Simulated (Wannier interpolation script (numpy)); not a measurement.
# W: orbital against spin Hall effect

Tungsten (W) in the cubic space group Im3̄m, with a = 3.165 Å. Bands with spin–orbit coupling from PBE in the unnamed code were turned into Wannier functions on 6 × 6 × 6 k-points and interpolated to 138 × 138 × 138 for the sum, with Fermi occupations at 100 K. Both curves are the component with angular momentum along z, current along x and field along y. The orbital current counts angular momentum about the atoms, in d and f shells and in the p shells of p-block atoms. Counting the metals' outer p shells too can change it greatly.

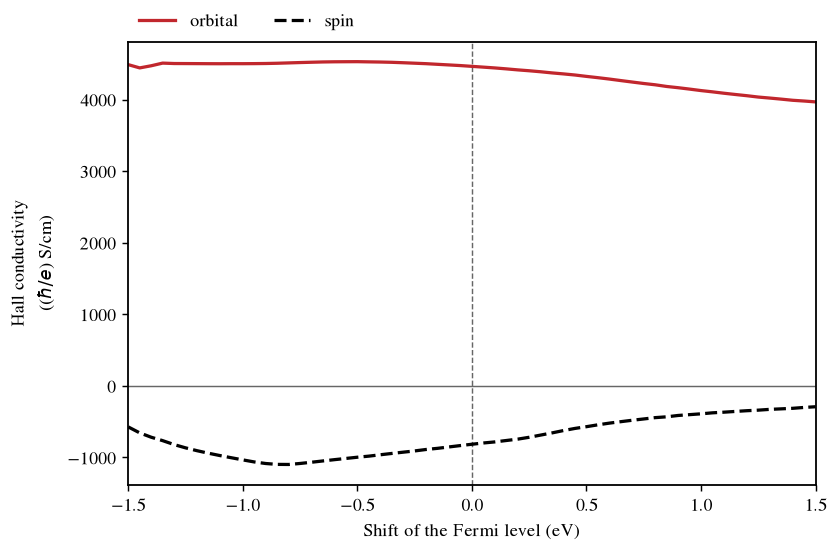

At the Fermi level the orbital Hall conductivity is 4460 (ħ/e) S/cm and the spin Hall conductivity −815 (ħ/e) S/cm. The orbital part is 5.5 times as large and has the opposite sign. The shift moves the filling alone; the bands stay those of the pure crystal. What impurities add to the effect isn't part of this sum.

Unless a measurement is named, the values are calculated.

Cost of the run (Wannier interpolation script, sums over meshes up to 138×138×138, PBE, spin-orbit, W, 1 atom, k-mesh 6×6×6, cutoff 420 eV): 53 s of wall time on 2 threads of Arm Neoverse V2, shared host. The earlier runs whose files it reads are not counted.
